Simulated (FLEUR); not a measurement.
# GdCoC2: parallel and opposed starts, part 2 of 4

Aim: find out whether GdCoC2 carries moments, and which collinear order costs least.

FLEUR MaX-R8.1; PBE with U = 6 eV on Gd f; all-electron FLAPW, Dirac cores, scalar-relativistic bands.

So far, largest spin moment in the muffin-tin sphere (μB): step 2 (start 1: ferro ++) 7.08.

### 3. Start 2: antiferro q=(0,0,1/2) +-+-

Reversing part of the moments tests the sign of the couplings between them.

The cell is doubled to 8 atoms to hold this order. The mesh is halved along the doubled vector, so that both cells sample the same points. The k list default-1 (kpts.xml, not shown) is a Γ-centred 8×8×4 mesh.

Contents of inp.xml:

```
<?xml version="1.0" encoding="UTF-8" standalone="no"?>
<fleurInput fleurInputVersion="0.39">
   <comment>
      GdCoC2
   </comment>
   <calculationSetup>
      <cutoffs Kmax="4.4" Gmax="13.2" GmaxXC="13.2" numbands="0"/>
      <scfLoop itmax="120" minDistance="0.0001" maxIterBroyd="15" imix="Anderson" alpha="0.05" precondParam="0.0" spinf="2.0" sdNocoIR="T"/>
      <coreElectrons ctail="T" frcor="F" kcrel="0" coretail_lmax="0"/>
      <xcFunctional name="pbe" relativisticCorrections="F"/>
      <magnetism jspins="2"/>
      <soc l_soc="F" theta="0.0" phi="0.0" spav="F"/>
      <expertModes spex="0" secvar="F"/>
      <geometryOptimization l_f="F" forcealpha="1.0" forcemix="BFGS" epsdisp="0.00001" epsforce="0.00001"/>
      <ldaU l_linMix="F" mixParam="0.05" spinf="1.0"/>
   </calculationSetup>
   <cell>
      <bzIntegration valenceElectrons="86.0" mode="hist" fermiSmearingEnergy="0.00183747">
         <kPointListSelection listName="default-1"/>
         <xi:include xmlns:xi="http://www.w3.org/2001/XInclude" href="kpts.xml"> </xi:include>
      </bzIntegration>
      <xi:include xmlns:xi="http://www.w3.org/2001/XInclude" href="sym.xml"> </xi:include>
      <bulkLattice scale="1.0">
         <bravaisMatrix>
            <row-1>    6.8842582501499550     0.0000000000000000     0.0000000000000000</row-1>
            <row-2>    0.0000000000000000     4.2365608510310055     5.6728634153320145</row-2>
            <row-3>    0.0000000000000000    -8.4731217020620111    11.3457268306640291</row-3>
         </bravaisMatrix>
      </bulkLattice>
   </cell>
   <atomSpecies>
      <species name="Gadolinium7.002" element="Gd" atomicNumber="64">
         <mtSphere radius="2.8" gridPoints="925" logIncrement="0.014"/>
         <atomicCutoffs lmax="10" lnonsphr="8"/>
         <electronConfig flipSpins="F">
            <coreConfig>(1s1/2) (2s1/2) (2p1/2) (2p3/2) (3s1/2) (3p1/2) (3p3/2) (4s1/2) (3d3/2) (3d5/2) (4p1/2) (4p3/2) (4d3/2) (4d5/2)</coreConfig>
            <valenceConfig>(5s1/2) (5p1/2) (5p3/2) (6s1/2) (4f5/2) (4f7/2) (5d3/2) (5d5/2)</valenceConfig>
            <stateOccupation state="(4f5/2)" spinUp="2.501" spinDown="0.499"/>
            <stateOccupation state="(4f7/2)" spinUp="4.0" spinDown="0.0"/>
            <stateOccupation state="(5d3/2)" spinUp="0.4" spinDown="0.0"/>
            <stateOccupation state="(5d5/2)" spinUp="0.6" spinDown="0.0"/>
         </electronConfig>
         <energyParameters s="6" p="6" d="5" f="4"/>
         <ldaU l="3" U="6.0" J="0.0" l_amf="F"/>
         <lo type="SCLO" l="0" n="5" eDeriv="0"/>
         <lo type="SCLO" l="1" n="5" eDeriv="0"/>
      </species>
      <species name="Gadolinium-7.002" element="Gd" atomicNumber="64">
         <mtSphere radius="2.8" gridPoints="925" logIncrement="0.014"/>
         <atomicCutoffs lmax="10" lnonsphr="8"/>
         <electronConfig flipSpins="F">
            <coreConfig>(1s1/2) (2s1/2) (2p1/2) (2p3/2) (3s1/2) (3p1/2) (3p3/2) (4s1/2) (3d3/2) (3d5/2) (4p1/2) (4p3/2) (4d3/2) (4d5/2)</coreConfig>
            <valenceConfig>(5s1/2) (5p1/2) (5p3/2) (6s1/2) (4f5/2) (4f7/2) (5d3/2) (5d5/2)</valenceConfig>
            <stateOccupation state="(4f5/2)" spinUp="0.499" spinDown="2.501"/>
            <stateOccupation state="(4f7/2)" spinUp="0.0" spinDown="4.0"/>
            <stateOccupation state="(5d3/2)" spinUp="0.0" spinDown="0.4"/>
            <stateOccupation state="(5d5/2)" spinUp="0.0" spinDown="0.6"/>
         </electronConfig>
         <energyParameters s="6" p="6" d="5" f="4"/>
         <ldaU l="3" U="6.0" J="0.0" l_amf="F"/>
         <lo type="SCLO" l="0" n="5" eDeriv="0"/>
         <lo type="SCLO" l="1" n="5" eDeriv="0"/>
      </species>
      <species name="Cobalt (Co2.001" element="Co" atomicNumber="27">
         <mtSphere radius="2.3" gridPoints="761" logIncrement="0.016"/>
         <atomicCutoffs lmax="8" lnonsphr="6"/>
         <electronConfig flipSpins="F">
            <coreConfig>(1s1/2) (2s1/2) (2p1/2) (2p3/2)</coreConfig>
            <valenceConfig>(3s1/2) (3p1/2) (3p3/2) (4s1/2) (3d3/2) (3d5/2)</valenceConfig>
            <stateOccupation state="(3d3/2)" spinUp="1.5005" spinDown="1.2995"/>
            <stateOccupation state="(3d5/2)" spinUp="3.0" spinDown="1.2"/>
         </electronConfig>
         <energyParameters s="4" p="4" d="3" f="4"/>
         <lo type="SCLO" l="0" n="3" eDeriv="0"/>
         <lo type="SCLO" l="1" n="3" eDeriv="0"/>
      </species>
      <species name="Cobalt (Co-2.001" element="Co" atomicNumber="27">
         <mtSphere radius="2.3" gridPoints="761" logIncrement="0.016"/>
         <atomicCutoffs lmax="8" lnonsphr="6"/>
         <electronConfig flipSpins="F">
            <coreConfig>(1s1/2) (2s1/2) (2p1/2) (2p3/2)</coreConfig>
            <valenceConfig>(3s1/2) (3p1/2) (3p3/2) (4s1/2) (3d3/2) (3d5/2)</valenceConfig>
            <stateOccupation state="(3d3/2)" spinUp="1.2995" spinDown="1.5005"/>
            <stateOccupation state="(3d5/2)" spinUp="1.2" spinDown="3.0"/>
         </electronConfig>
         <energyParameters s="4" p="4" d="3" f="4"/>
         <lo type="SCLO" l="0" n="3" eDeriv="0"/>
         <lo type="SCLO" l="1" n="3" eDeriv="0"/>
      </species>
      <species name="Carbon (C)" element="C" atomicNumber="6">
         <mtSphere radius="1.27" gridPoints="421" logIncrement="0.024"/>
         <atomicCutoffs lmax="6" lnonsphr="4"/>
         <electronConfig flipSpins="F">
            <coreConfig>(1s1/2)</coreConfig>
            <valenceConfig>(2s1/2) (2p1/2) (2p3/2)</valenceConfig>
            <stateOccupation state="(2p1/2)" spinUp="0.333333" spinDown="0.333333"/>
            <stateOccupation state="(2p3/2)" spinUp="0.666667" spinDown="0.666667"/>
         </electronConfig>
         <energyParameters s="2" p="2" d="3" f="4"/>
      </species>
   </atomSpecies>
   <atomGroups>
      <atomGroup species="Gadolinium7.002">
         <relPos label="                   1">.0000000000 .0038847200 .0019423600</relPos>
         <force calculate="T" relaxXYZ="TTT"/>
      </atomGroup>
      <atomGroup species="Gadolinium-7.002">
         <relPos label="                   2">.0000000000 .0038847200 -.4980576400</relPos>
         <force calculate="T" relaxXYZ="TTT"/>
      </atomGroup>
      <atomGroup species="Cobalt (Co2.001">
         <relPos label="                   3">1.000/2.000 .3882841200 .1941420600</relPos>
         <force calculate="T" relaxXYZ="TTT"/>
      </atomGroup>
      <atomGroup species="Cobalt (Co-2.001">
         <relPos label="                   4">1.000/2.000 .3882841200 -.3058579400</relPos>
         <force calculate="T" relaxXYZ="TTT"/>
      </atomGroup>
      <atomGroup species="Carbon (C)">
         <relPos label="                   5">1.000/2.000 -.1503146200 .2715666100</relPos>
         <force calculate="T" relaxXYZ="TTT"/>
      </atomGroup>
      <atomGroup species="Carbon (C)">
         <relPos label="                   6">1.000/2.000 -.1503146200 -.2284333900</relPos>
         <force calculate="T" relaxXYZ="TTT"/>
      </atomGroup>
      <atomGroup species="Carbon (C)">
         <relPos label="                   7">1.000/2.000 -.4568667800 .4248426900</relPos>
         <force calculate="T" relaxXYZ="TTT"/>
      </atomGroup>
      <atomGroup species="Carbon (C)">
         <relPos label="                   8">1.000/2.000 -.4568667800 -.0751573100</relPos>
         <force calculate="T" relaxXYZ="TTT"/>
      </atomGroup>
   </atomGroups>
   <output dos="F" band="F" slice="F">
      <bandDOS minEnergy="-.5*Htr" maxEnergy="0.5*Htr" sigma="0.015" storeEVData="T"/>
      <plotting iplot="0" polar="F">
         <plot TwoD="T" vec1="  1.0  0.0  0.0" vec2="  0.0  1.0  0.0" vec3="  0.0  0.0  1.0" zero="  0.0  0.0  0.0" file="plot"/>
      </plotting>
      <moessbauerParams electricFieldGradient="F" isomerShift="F" coreHyperfine="F" valenceHyperfine="F"/>
   </output>
</fleurInput>
```

Contents of crystal.txt:

```
GdCoC2
&input film=F cartesian=F /
3.64299258000  0.00000000000  0.00000000000
0.00000000000  2.24189145500  3.00195004000
0.00000000000  -4.48378291000  6.00390008000
1.8897261246
1.0 1.0 1.0

8
64 0.00000000000  0.00388472000  0.00194236000 : 7.002
64 0.00000000000  0.00388472000  0.50194236000 : -7.002
27 0.50000000000  0.38828412000  0.19414206000 : 2.001
27 0.50000000000  0.38828412000  0.69414206000 : -2.001
6 0.50000000000  0.84968538000  0.27156661000
6 0.50000000000  0.84968538000  0.77156661000
6 0.50000000000  0.54313322000  0.42484269000
6 0.50000000000  0.54313322000  0.92484269000

&kpt div1=8 div2=8 div3=4 gamma=T /
```

The run is started by

```sh
$ OMP_NUM_THREADS=1 inpgen -f crystal.txt > inpgen.log  # inp.xml is then edited as shown
$ OMP_NUM_THREADS=1 mpirun -n 4 fleur_MPI > fleur.log
```

The program printed:

```text
[banner, memory and clock lines left out]
Welcome to FLEUR        (www.flapw.de)
      MaX-Release 8.1          (www.max-centre.eu)

 ========== k-point set info ==========
 Selected k-point list: default-1
 k-point list type: mesh
 0 x 0 x 0
 Number of k points: 92

 [... set-up left out ...]
 Iteration:     1   Distance:      29.27923502 me/bohr^3
 Iteration:     2   Distance:      27.68154641 me/bohr^3
 Iteration:     3   Distance:      21.26519566 me/bohr^3
 Iteration:     4   Distance:      16.51981964 me/bohr^3
 Iteration:     5   Distance:      14.11528669 me/bohr^3
 Iteration:     6   Distance:       7.04759505 me/bohr^3
 Iteration:     7   Distance:       5.53496964 me/bohr^3
 Iteration:     8   Distance:       4.80814306 me/bohr^3
[... lines left out ...]
[... 13 iterations left out ...]
[... lines left out ...]
 Iteration:    28   Distance:       0.00297993 me/bohr^3
 Iteration:    29   Distance:       0.00123120 me/bohr^3
 Iteration:    30   Distance:       0.00120996 me/bohr^3
 Iteration:    31   Distance:       0.00114930 me/bohr^3
 Iteration:    32   Distance:       0.00062259 me/bohr^3
 Iteration:    33   Distance:       0.00052982 me/bohr^3

--- out.xml (last complete iteration) ---
<iteration numberForCurrentRun="   33" overallNumber="   33">
         [... left out ...]
         <bandgap value="0.0000000580" units="eV"/>
         <sumValenceSingleParticleEnergies value="-26.0201236996" units="Htr"/>
         <FermiEnergy value="0.4637095304" units="Htr"/>
         [... left out ...]
         <magneticMomentsInMTSpheres units="muBohr">
            <globalMagMoment atomType="1" vec="0.00000   0.00000   7.06689"/>
            <globalMagMoment atomType="2" vec="0.00000   0.00000  -7.06689"/>
            <globalMagMoment atomType="3" vec="0.00000   0.00000  -0.06123"/>
            <globalMagMoment atomType="4" vec="0.00000   0.00000   0.06123"/>
            <globalMagMoment atomType="5" vec="0.00000   0.00000  -0.00274"/>
            <globalMagMoment atomType="6" vec="0.00000   0.00000   0.00274"/>
            <globalMagMoment atomType="7" vec="0.00000   0.00000   0.01162"/>
            <globalMagMoment atomType="8" vec="0.00000   0.00000  -0.01162"/>
         </magneticMomentsInMTSpheres>
         [... left out ...]
         <totalEnergy value="   -25500.5448219229" units="Htr">
            <sumOfEigenvalues value="   -15537.2038780759">
               <coreElectrons value="-15511.1837543763"/>
               <valenceElectrons value="-26.0201236996"/>
            </sumOfEigenvalues>
         [... left out ...]
            <freeEnergy value="-25500.5457683166"/>
            <extrapolationTo0K value="-25500.5452951197"/>
         </totalEnergy>
         <ldaUDensityMatrix>
            <densityMatrixFor spin="1" atomType="1" uIndex="1" l="3" U="6.00000000" J="0.00000000">
               (+0.99944,+0.00000) (+0.00001,-0.00002) (+0.00048,-0.00038) (+0.00021,+0.00000) (-0.00076,+0.00055) (-0.00046,+0.00003) (+0.00125,+0.00000)
               (+0.00001,+0.00002) (+1.00029,+0.00000) (+0.00001,+0.00002) (-0.00152,-0.00003) (-0.00008,+0.00001) (-0.00159,+0.00000) (-0.00046,-0.00003)
               (+0.00048,+0.00038) (+0.00001,-0.00002) (+0.99874,+0.00000) (-0.00021,+0.00000) (-0.00195,+0.00000) (-0.00008,-0.00001) (-0.00076,-0.00055)
               (+0.00021,+0.00000) (-0.00152,+0.00003) (-0.00021,+0.00000) (+0.99847,+0.00000) (-0.00021,+0.00000) (-0.00152,+0.00003) (+0.00021,+0.00000)
               (-0.00076,-0.00055) (-0.00008,-0.00001) (-0.00195,+0.00000) (-0.00021,+0.00000) (+0.99874,+0.00000) (+0.00001,-0.00002) (+0.00048,+0.00038)
               (-0.00046,-0.00003) (-0.00159,+0.00000) (-0.00008,+0.00001) (-0.00152,-0.00003) (+0.00001,+0.00002) (+1.00029,+0.00000) (+0.00001,+0.00002)
               (+0.00125,+0.00000) (-0.00046,+0.00003) (-0.00076,+0.00055) (+0.00021,+0.00000) (+0.00048,-0.00038) (+0.00001,-0.00002) (+0.99944,+0.00000)
            </densityMatrixFor>
            <densityMatrixFor spin="1" atomType="2" uIndex="2" l="3" U="6.00000000" J="0.00000000">
               (+0.00989,+0.00000) (+0.00035,+0.00003) (+0.00157,-0.00016) (+0.00024,+0.00001) (-0.00254,+0.00079) (-0.00068,-0.00005) (+0.00073,+0.00000)
               (+0.00035,-0.00003) (+0.01101,+0.00000) (+0.00055,-0.00003) (-0.00207,-0.00009) (-0.00079,-0.00005) (-0.00356,+0.00000) (-0.00068,+0.00005)
               (+0.00157,+0.00016) (+0.00055,+0.00003) (+0.00915,+0.00000) (-0.00019,-0.00001) (-0.00429,+0.00000) (-0.00079,+0.00005) (-0.00254,-0.00079)
[... rest left out ...]
```

Elapsed: 21 min, on 4 MPI ranks of Intel Xeon Platinum 8488C (Sapphire Rapids), shared host; peak memory 1.2 GiB.

The run was cut off at its time limit.

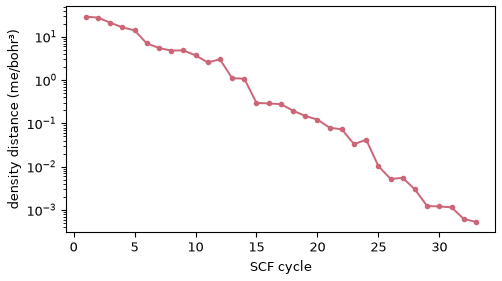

Distance of input and output densities by cycle.

After 33 cycles the density distance stands at 5.3e-4 me/bohr³, still falling.

### 4. Start 3: antiferro q=(1/2,1/2,1/2) +-+-

An opposed order shows whether neighbours prefer unlike signs.

This order needs a doubled cell of 8 atoms. The mesh is halved along the doubled vector, so that both cells sample the same points. The k list default-1 (kpts.xml, not shown) is a Γ-centred 4×8×8 mesh. The seed on Co dies away in this run, so the pattern is judged on the other seeded atoms.

inp.xml, as its differences from that of step 3:

```diff
@@ -24,5 +24,5 @@
          <bravaisMatrix>
-            <row-1>    6.8842582501499550     0.0000000000000000     0.0000000000000000</row-1>
-            <row-2>    0.0000000000000000     4.2365608510310055     5.6728634153320145</row-2>
-            <row-3>    0.0000000000000000    -8.4731217020620111    11.3457268306640291</row-3>
+            <row-1>   13.7685165002999099     0.0000000000000000     0.0000000000000000</row-1>
+            <row-2>    6.8842582501499550     4.2365608510310055     5.6728634153320145</row-2>
+            <row-3>    6.8842582501499550    -4.2365608510310055     5.6728634153320145</row-3>
          </bravaisMatrix>
@@ -103,3 +103,3 @@
       <atomGroup species="Gadolinium7.002">
-         <relPos label="                   1">.0000000000 .0038847200 .0019423600</relPos>
+         <relPos label="                   1">-.0038847200 .0038847200 .0038847200</relPos>
          <force calculate="T" relaxXYZ="TTT"/>
@@ -107,3 +107,3 @@
       <atomGroup species="Gadolinium-7.002">
-         <relPos label="                   2">.0000000000 .0038847200 -.4980576400</relPos>
+         <relPos label="                   2">.4961152800 .0038847200 .0038847200</relPos>
          <force calculate="T" relaxXYZ="TTT"/>
@@ -111,3 +111,3 @@
       <atomGroup species="Cobalt (Co2.001">
-         <relPos label="                   3">1.000/2.000 .3882841200 .1941420600</relPos>
+         <relPos label="                   3">-.1382841200 .3882841200 .3882841200</relPos>
          <force calculate="T" relaxXYZ="TTT"/>
@@ -115,3 +115,3 @@
       <atomGroup species="Cobalt (Co-2.001">
-         <relPos label="                   4">1.000/2.000 .3882841200 -.3058579400</relPos>
+         <relPos label="                   4">.3617158800 .3882841200 .3882841200</relPos>
          <force calculate="T" relaxXYZ="TTT"/>
@@ -119,3 +119,4 @@
       <atomGroup species="Carbon (C)">
-         <relPos label="                   5">1.000/2.000 -.1503146200 .2715666100</relPos>
+         <relPos label="                   5">-.4464093000 -.1503146200 -.4568667800</relPos>
+         <relPos label="                   7">-.4464093000 -.4568667800 -.1503146200</relPos>
          <force calculate="T" relaxXYZ="TTT"/>
@@ -123,11 +124,4 @@
       <atomGroup species="Carbon (C)">
-         <relPos label="                   6">1.000/2.000 -.1503146200 -.2284333900</relPos>
-         <force calculate="T" relaxXYZ="TTT"/>
-      </atomGroup>
-      <atomGroup species="Carbon (C)">
-         <relPos label="                   7">1.000/2.000 -.4568667800 .4248426900</relPos>
-         <force calculate="T" relaxXYZ="TTT"/>
-      </atomGroup>
-      <atomGroup species="Carbon (C)">
-         <relPos label="                   8">1.000/2.000 -.4568667800 -.0751573100</relPos>
+         <relPos label="                   6">.0535907000 -.1503146200 -.4568667800</relPos>
+         <relPos label="                   8">.0535907000 -.4568667800 -.1503146200</relPos>
          <force calculate="T" relaxXYZ="TTT"/>
```

Contents of crystal.txt:

```
GdCoC2
&input film=F cartesian=F /
7.28598516000  0.00000000000  0.00000000000
3.64299258000  2.24189145500  3.00195004000
3.64299258000  -2.24189145500  3.00195004000
1.8897261246
1.0 1.0 1.0

8
64 0.99611528000  0.00388472000  0.00388472000 : 7.002
64 0.49611528000  0.00388472000  0.00388472000 : -7.002
27 0.86171588000  0.38828412000  0.38828412000 : 2.001
27 0.36171588000  0.38828412000  0.38828412000 : -2.001
6 0.55359070000  0.84968538000  0.54313322000
6 0.05359070000  0.84968538000  0.54313322000
6 0.55359070000  0.54313322000  0.84968538000
6 0.05359070000  0.54313322000  0.84968538000

&kpt div1=4 div2=8 div3=8 gamma=T /
```

The program printed:

```text
[banner, memory and clock lines left out]
Welcome to FLEUR        (www.flapw.de)
      MaX-Release 8.1          (www.max-centre.eu)

 ========== k-point set info ==========
 Selected k-point list: default-1
 k-point list type: mesh
 0 x 0 x 0
 Number of k points: 80

 [... set-up left out ...]
 Iteration:     1   Distance:      29.62037897 me/bohr^3
 Iteration:     2   Distance:      27.94822589 me/bohr^3
 Iteration:     3   Distance:      21.77547498 me/bohr^3
 Iteration:     4   Distance:      16.04803851 me/bohr^3
 Iteration:     5   Distance:      16.78119003 me/bohr^3
[...]
[... left out ...]
            <freeEnergy value="-25500.5456529343"/>
            <extrapolationTo0K value="-25500.5451807970"/>
         </totalEnergy>
         [... left out ...]
         <ldaUDensityMatrixConvergence>
            <distance spin="1" distance="0.000001"/>
            <distance spin="2" distance="0.000001"/>
         </ldaUDensityMatrixConvergence>
         <densityConvergence units="me/bohr^3">
            <chargeDensity spin="1" distance="0.0000419643"/>
            <chargeDensity spin="2" distance="0.0000420220"/>
            <overallChargeDensity distance="0.0000519039"/>
            <spinDensity distance="0.0000660281"/>
         </densityConvergence>
      </iteration>
```

Run time: 18 min. Hardware: 4 MPI ranks; peak memory 1.1 GiB.

Spin moment in the muffin-tin sphere by atom:

```
atom  spin moment in the muffin-tin sphere (μB)
 Gd1                                       7.06
 Gd2                                      -7.06
 Co3                                       0.00
 Co4                                       0.00
  C5                                       0.00
  C6                                       0.00
  C7                                       0.00
  C8                                       0.00
```

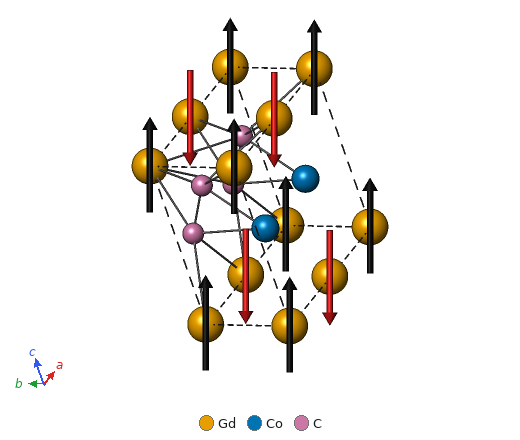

Spin moment in the muffin-tin sphere as arrows, the longest 7.06 μB. Up and down stand for the sign. Arrows give size and sign along the axis of quantisation, drawn up and down the page. The two directions have two colours. Bonds to atoms that aren't drawn are left out. Some periodic images of atoms are drawn too.

Read from the output:

```yaml
free_energy: -693905.1972 eV
program_s_band_gap_on_this_mesh_in_a_metal_only_a_level_spacing: 0.01615 eV
magnetization: 0 μB
final_state: antiferromagnetic
```

It lies 2.23 meV a seeded atom over the first start, and its largest moment is 7.06 μB against 7.08 μB.

(Part 2 of 4 ends here.)

[Logs and program files are shortened in this print: banners, set-up blocks, solver, clock and traceback lines can be left out without a mark of their own.]

[Logs are printed without paths, hosts, clocks, repeated set-up lines and the standing remarks that a program may print on its own settings, such as how far it seeks lower states.]

[Hosts, paths, dates, database ids (printed as entryN), source tags and the programs' standing remarks are cut or masked in the printed files.]

[Where a cell is said to come from a database of computed structures, the database is the Materials Project.]
